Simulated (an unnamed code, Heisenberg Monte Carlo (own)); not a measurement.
**EuO: checking a spin model with pencil and paper**

The couplings of EuO come from one DFT run. What ordering temperature do they give in mean field, and can the program's values be reproduced by hand?

Method: PBEsol with U = 6 eV on Eu f; plane-wave spin-polarised DFT, collinear, default PAW files, exchange couplings from one run's states, in the unnamed code.

**Measured values to reproduce.**

“Measurements of thermodynamic and transport properties of EuC2: a low-temperature analogue of EuO” (2011, arxiv:1103.0980) quotes from earlier work for EuO (bulk crystal): ordering temperature (Curie temperature, quoted) 69 K [literature value quoted in passing, without reference or sample details].

In doubt: couplings from runs with rigid moments are approximate, which bears on exchange couplings and what follows from them.

## 1. The structure

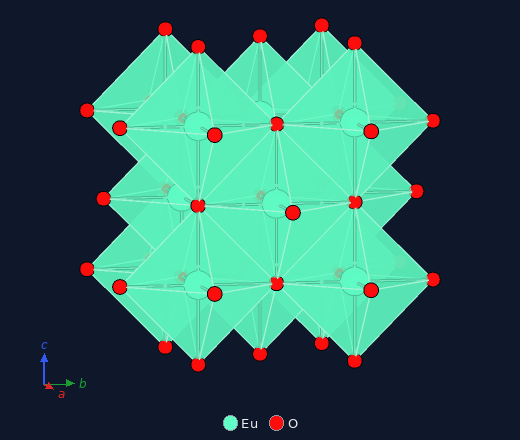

The starting structure, seen slightly off an axis (europium green, oxygen red). This picture shows the conventional cell, with its axes. Some periodic images of atoms are drawn too.

## 2. Given

The input, input.yaml:

```yaml
crystal:
  lattice:
    - [0.0, 2.57195, 2.57195]
    - [2.57195, 0.0, 2.57195]
    - [2.57195, 2.57195, 0.0]
  atoms:
    - { symbol: Eu, position: [0.0, 0.0, 0.0], spin: 6.8 }
    - { symbol: O, position: [0.5, 0.5, 0.5] }
magnetization:
  spin_polarized: true
kpoints:
  mp_grid: { grid: [10, 10, 10] }
  band_path:
    path:
      - [0.0, 0.0, 0.0]
      - [0.5, 0.0, 0.5]
      - [0.625, 0.25, 0.625]
      - [0.375, 0.375, 0.75]
      - [0.0, 0.0, 0.0]
      - [0.5, 0.5, 0.5]
      - [0.5, 0.25, 0.75]
    npoints: 11
hamiltonian:
  xc: pbesol
  hubbard:
    sites: [{ species: Eu, l: f, u_eff: 6.0 }]
    projectors: ortho-atomic
scf:
  occupations: { method: fermi_dirac, width: 0.05 }
  lower_state_search: "off"
output:
  write_bands: true
  eigenstates:
    nscf_kmesh: { grid: [10, 10, 10] }
    top_band: c36
    exchange_couplings: { magnetic: [{ species: Eu }] }
checkpoint:
  read: ground.run
```

Launch:

```bash
dft run input.yaml --threads 4 --pin off --max-ram 8192MiB --backend cpu --events-out ev --progress --plain --runs-dir out
```

Numbers of over 12 decimals in the logs are rounded to 6 here.

The program printed:

```text
[...]
k-point 1 ↑: bands = [... 8 lower, 11.4395, 11.8462, 11.8462, 11.8828, 12.4285, 12.5038, 12.5038, 14.1469, ... 3 higher]
  k-point 2 ↑: bands = [... 8 lower, 11.4752, 11.7661, 11.7661, 11.8853, 12.1612, 12.2470, 12.2470, 15.3328, ... 3 higher]
  k-point 46 ↓: bands = [... 8 lower, 15.5231, 17.3939, 19.2473, 21.8241, 21.9907, 22.0705, 22.3004, 22.3075, ... 3 higher]
Occupation matrices written to <dir>
[key lines of the parts left out:]
SCF converged after 2 iterations
Magnetization: 7.0000 μB (15.0000 up, 8.0000 down)
Free energy (F): -9227.953607 eV
Fermi energy:    12.705373 eV
```

It took 66 s on 4 threads of Arm Neoverse N1, shared host; peak memory 1.4 GiB; 4 min of CPU time.

This run about the ferromagnetic state, at constrained moments, gave the couplings below. The convention is E = −Σ J_ij e_i·e_j over ordered pairs of unit vectors, so every pair counts twice and J > 0 favours parallel moments. The Eu atoms that carry the moments see the same couplings, so one of them stands for all; s is +1 for neighbours whose moment is parallel in this state and −1 for opposed ones.

| distance (Å) | neighbours z | s | J (meV) |
| --- | --- | --- | --- |
| 3.64 | 12 | +1 | 1.49 |
| 5.14 | 6 | +1 | 0.41 |
| 6.30 | 24 | +1 | 0.0154 |
| 7.27 | 12 | +1 | 0.0152 |

Shells beyond 7.27 Å are left out: from this cut on the running sum stays, over the next shells, within 2.5 % of the sum out to 10.9 Å, so closeness to the program's value is partly built in; the exercise shows the formula.

## 3. The molecular field

Replace the neighbours of one spin by their thermal mean, ⟨e_j⟩ = s_j m ẑ. Since each pair enters the energy twice, the spin feels E = −h e_z with h = 2 J₀ m and J₀ = Σ z s J. A classical unit vector in this field has m = L(h/k_BT), and the Langevin function starts as L(x) ≈ x/3. A solution with m ≠ 0 first appears where 2 J₀/(3 k_BT) = 1.

| distance (Å) | z × s × J | term (meV) | running J₀ (meV) | 2 J₀/3k_B (K) |
| --- | --- | --- | --- | --- |
| 3.64 | 12 × (+1) × (1.49) | 17.9 | 17.9 | 138 |
| 5.14 | 6 × (+1) × (0.41) | 2.46 | 20.3 | 157 |
| 6.30 | 24 × (+1) × (0.0154) | 0.370 | 20.7 | 160 |
| 7.27 | 12 × (+1) × (0.0152) | 0.182 | 20.9 | 162 |

With k_B = 0.08617 meV/K: T = 2 × 20.89 / (3 × 0.08617) = 162 K. The program, summing all shells, gives 166 K.

## 4. A magnon energy

A small precession e_i ∝ exp(iq·R_i) about the ferromagnet obeys ħω(q) = (2g/μ)[J(0) − J(q)], without damping, with g = 2, μ = 6.999 the moment in Bohr magnetons that a rotation carries, and J(q) = Σ J cos(q·R). At the point W, q = (0.500, 0.250, 0.750) in fractions of the reciprocal vectors:

| distance (Å) | z | Σ cos(q·R) | (z − Σ cos) × J (meV) |
| --- | --- | --- | --- |
| 3.64 | 12 | -4.00 | 23.8 |
| 5.14 | 6 | 2.00 | 1.64 |
| 6.30 | 24 | 8.00 | 0.246 |
| 7.27 | 12 | -4.00 | 0.243 |

The sum is 26.0 meV, so ħω = 4 × 25.97 / 6.999 = 14.8 meV. The program's branch has 15.2 meV there.

## 5. Spin-wave stiffness

For small q, 1 − cos(q·R) ≈ (q·R)²/2, and the mean over directions gives q²R²/6. So ħω = D q² with D = (4/μ) Σ z J R²/6 = 31.1 meV Å² from the listed shells; the program's fit gives 35.1 meV Å². The weight R² lets far shells count more here than in J₀, so the short table is less accurate for D.

## 6. A check against total energies

The energy of a collinear order is −Σ z s J a spin, with the signs s of that order. Summed by program over every pair out to 10.9 Å, against the free energies of self-consistent runs at a smearing of 0.05 eV (meV a magnetic atom, above «ferro +»; q in fractions of the reciprocal vectors of the smallest cell):

| typed order | from the couplings | self-consistent | largest moment (μB) |
| --- | --- | --- | --- |
| antiferro q=(0,0,1/2) +− | 23.7 | 22.9 | 6.75 |
| antiferro q=(0,1/2,1/2) +− | 25.0 | 24.0 | 6.74 |

## 7. Outcome

| Quantity | Value |
| --- | --- |
| J₀ from the table | 20.9 meV |
| mean-field temperature by hand | 162 K |
| mean-field temperature of the program | 166 K |
| magnon at W, by hand and by the program | 14.8 and 15.2 meV |
| spin-wave stiffness, by hand and by the program | 31.1 and 35.1 meV Å² |

What this shows: The table gives J₀ = 20.9 meV and a mean-field temperature of 162 K, 2.8 % from the program's value. Summed by distance, the neighbours at 3.64 Å support the order most, with 17.9 meV. The couplings miss the energies of the other orders by up to 4 %; leaving out the last 1 Å of pairs moves the sums by up to 0.0371 meV. Fluctuations lower the estimate: 133 K by Tyablikov, 128 K by Monte Carlo (own code), smoothed heat-capacity peak and 143 K by its susceptibility peak, against 166 K in mean field. Possible causes of the miss against experiment: the U used is a customary value.

What this leaves open: The temperatures are classical; the common factor (S+1)/S = 1.3 would raise each of them and widen every miss. On simple test lattices, Monte Carlo cells of this size put the heat-capacity peak about 5 % under the transition. In sibling runs with other settings (the kind of rotation and strain; 1 of 7 at rigid moments) the mean-field temperature, where this order stays the lowest by its couplings, runs from 106 to 268 K. This exercise is set only for crystals whose listed pairs give the program's mean-field value within 4 %, so that agreement is no test of the method. Temperatures are for classical spins of fixed length. Couplings of f moments are uncertain: rigid ones can be several times the constrained ones, and both can miss. The cell is a database entry; whether it is the phase that this substance takes at low temperature was not checked, so the results belong to this structure alone. The program's own search for lower states was off in the run that this rests on. The 4f shell is half filled, so it carries no orbital moment to first order.

Computed beside measured:

| quantity | measured | mean field, by hand | Tyablikov | Monte Carlo (own code), smoothed heat-capacity peak | its susceptibility peak |
| --- | --- | --- | --- | --- | --- |
| ordering temperature (K) | 69 | 162 (+134.3 %) | 133 (+93.2 %) | 128 (+86.0 %) | 143 (+107.4 %) |

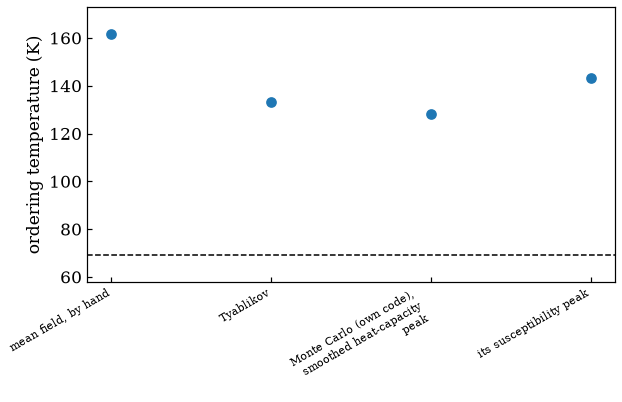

The ordering temperature by level; the dashed line is the measured value.

Measured values from arxiv:1103.0980 (2011).

Verdict: For the ordering temperature, of the levels listed nearest comes Monte Carlo (own code), smoothed heat-capacity peak (+86.0 %) and farthest mean field, by hand (+134.3 %). No cell relaxation is part of this session.

[Logs and program files are shortened in this print: banners, set-up blocks, solver, clock and traceback lines can be left out without a mark of their own.]

[Logs are printed without paths, hosts, clocks, repeated set-up lines and the standing remarks that a program may print on its own settings, such as how far it seeks lower states.]

[Hosts, paths, dates, database ids (printed as entryN), source tags and the programs' standing remarks are cut or masked in the printed files.]

[Where a cell is said to come from a database of computed structures, the database is the Materials Project.]
